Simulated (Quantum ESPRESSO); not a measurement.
# Ca: Eliashberg function

Calcium (Ca, space group Fm3̄m, No. 225); a = 5.486 Å. Computed with PBE in Quantum ESPRESSO: phonons by linear response on 4 × 4 × 4 wavevectors, at the computed lattice constants.

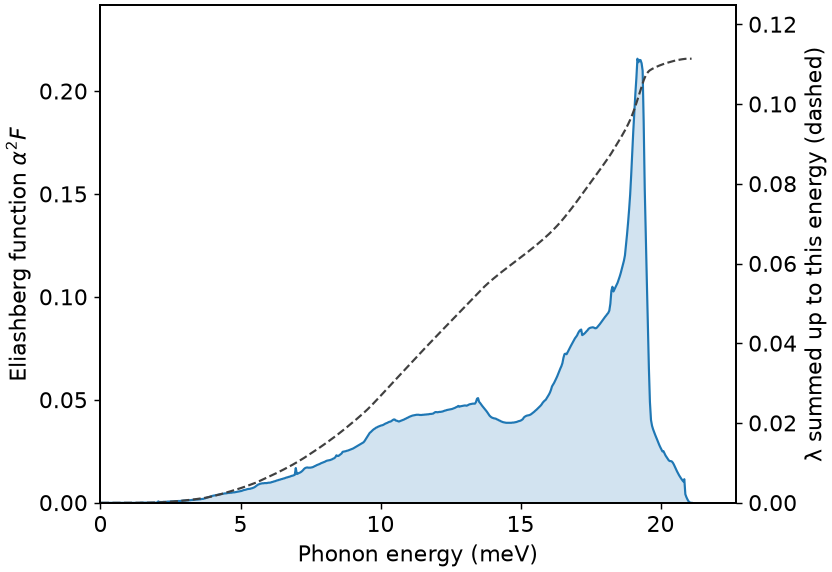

α²F counts the phonons at each energy, weighted by how strongly they scatter electrons at the Fermi level; λ is twice the integral of α²F(ω)/ω. The dashed line ends at λ = 0.11. Phonons under 13.9 meV supply half of it. The logarithmic mean of the phonon energies, weighted by the coupling, is 12.5 meV.

Measured cost of this study's runs, whether or not they are used above (PBE, Ca, 1 atom, k-mesh 12×12×12, cutoff 56 Ry, q-mesh 4×4×4), on shared hosts:

| program | run | hardware | wall time |
| --- | --- | --- | --- |
| Quantum ESPRESSO's ph.x | phonons by linear response | 4 MPI ranks of Arm Neoverse V1 | 32 min |
| Quantum ESPRESSO's matdyn.x | phonon density of states, Eliashberg function | 1 thread of Arm Neoverse V1 | 10 s |

Each time is that of one step. Some steps read the files of earlier runs, which need not all be listed here.

[This study's Quantum ESPRESSO runs used version 7.5.]
